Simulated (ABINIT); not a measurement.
# Sn (Fd-3m) in ABINIT: settings compared, part 2 of 2

ABINIT 10.8.3 (patched build). Earlier steps stand in the parts before.

## Step 3: Equation of state, revPBE+D3

run.abi reads:

```
ndtset 7
getwfk -1
scalecart1 3*0.9795861087
scalecart2 3*0.9864848297
scalecart3 3*0.9932883884
scalecart4 3*1.0000000000
scalecart5 3*1.0066227096
scalecart6 3*1.0131594038
scalecart7 3*1.0196128224

pp_dirpath "./"
pseudos "Sn.GGA_PBE-JTH.xml"

acell 3*1.0 Angstrom
rprim
     0.0000000000     3.2333428000     3.2333428000
     3.2333428000     0.0000000000     3.2333428000
     3.2333428000     3.2333428000     0.0000000000
ntypat 1
znucl 50
natom 2
typat 1 1
xred
     0.7500000000     0.7500000000     0.7500000000
     0.5000000000     0.5000000000     0.5000000000

ecut 15.0
pawecutdg 30.0

kptopt 1
ngkpt 7 7 7
nshiftk 1
shiftk 0.0 0.0 0.0

ixc 14
vdw_xc 6

nband 18
occopt 3
tsmear 0.05 eV

nstep 100
tolvrs 1.0e-9

iomode 3
prtwf 1
prtden 0
prteig 0
prtebands 0
enunit 2
```

Potentials or basis: JTH PAW PBE v2.0.

Started as:

```console
$ abinit run.abi > log 2>&1
```

run.abo:

```text
.Version 10.8.3 of ABINIT
 DATASET    1 : space group Fd -3 m (#227); Bravais cF (face-center cubic)
================================================================================
 Values of the parameters that define the memory need for DATASET  1.
     intxc =       0    ionmov =       0      iscf =      17    lmnmax =      18
     lnmax =       6     mgfft =      30  mpssoang =       3    mqgrid =    3001
     natom =       2  nloc_mem =       2    nspden =       1   nspinor =       1
    nsppol =       1      nsym =      48    n1xccc =       1    ntypat =       1
    occopt =       3   xclevel =       2
       mpw =        1209          nfft =       27000          nkpt =          20
 PAW method is used; the additional fine FFT grid is defined by:
   mgfftf=        45    nfftf =     91125
================================================================================
================================================================================
[... 71 lines left out ...]
 DATASET    7 : space group Fd -3 m (#227); Bravais cF (face-center cubic)
[... 1520 lines left out ...]
                      -4.4068525248E-29 -1.1017131312E-28  6.6102787872E-29
            fcart5    -1.0944648086E-29 -2.1889296172E-29 -5.4723240430E-29
                       1.0944648086E-29  2.1889296172E-29  5.4723240430E-29
[... 38 lines left out ...]
                       0.0000000000E+00  0.0000000000E+00  0.0000000000E+00
           xangst1     4.7510065373E+00  4.7510065373E+00  4.7510065373E+00
                       3.1673376915E+00  3.1673376915E+00  3.1673376915E+00
           xangst2     4.7844654321E+00  4.7844654321E+00  4.7844654321E+00
                       3.1896436214E+00  3.1896436214E+00  3.1896436214E+00
           xangst3     4.8174627884E+00  4.8174627884E+00  4.8174627884E+00
                       3.2116418590E+00  3.2116418590E+00  3.2116418590E+00
           xangst4     4.8500142000E+00  4.8500142000E+00  4.8500142000E+00
                       3.2333428000E+00  3.2333428000E+00  3.2333428000E+00
           xangst5     4.8821344356E+00  4.8821344356E+00  4.8821344356E+00
                       3.2547562904E+00  3.2547562904E+00  3.2547562904E+00
           xangst6     4.9138374953E+00  4.9138374953E+00  4.9138374953E+00
                       3.2758916635E+00  3.2758916635E+00  3.2758916635E+00
           xangst7     4.9451366671E+00  4.9451366671E+00  4.9451366671E+00
                       3.2967577781E+00  3.2967577781E+00  3.2967577781E+00
             xred      7.5000000000E-01  7.5000000000E-01  7.5000000000E-01
                       5.0000000000E-01  5.0000000000E-01  5.0000000000E-01
 Calculation completed.
```

Wall time 1.7 min (1 thread of Arm Neoverse V1, shared host); peak memory 0.14 GiB.

What came out:

```
Equilibrium volume : 36.22 Å³/atom (rough: see the caveat)
Bulk modulus       : 41 GPa (rough)
```

Energy against volume, from the lowest point:
| volume (Å³/atom) | energy (meV/atom) |
| --- | --- |
| 31.775 | 87.80 |
| 32.451 | 60.71 |
| 33.127 | 39.26 |
| 33.803 | 22.94 |
| 34.479 | 11.21 |
| 35.155 | 3.71 |
| 35.831 | 0.00 |

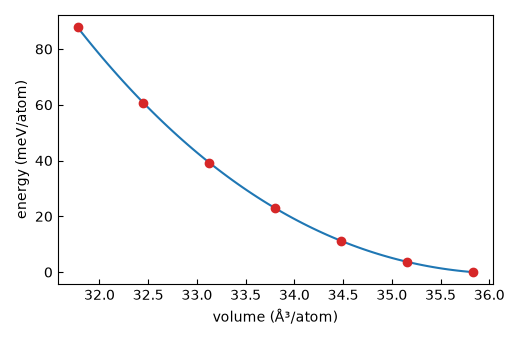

E(V) and its fit.

Caveat: the cutoff is too short for stress, so the log's stress isn't used; pressures at fixed basis lie under the slope of the energies; the fit and the pressures disagree, or the minimum lies at the end of the range; the PAW data sets were made with another functional, which shifts forces and pressure a little.
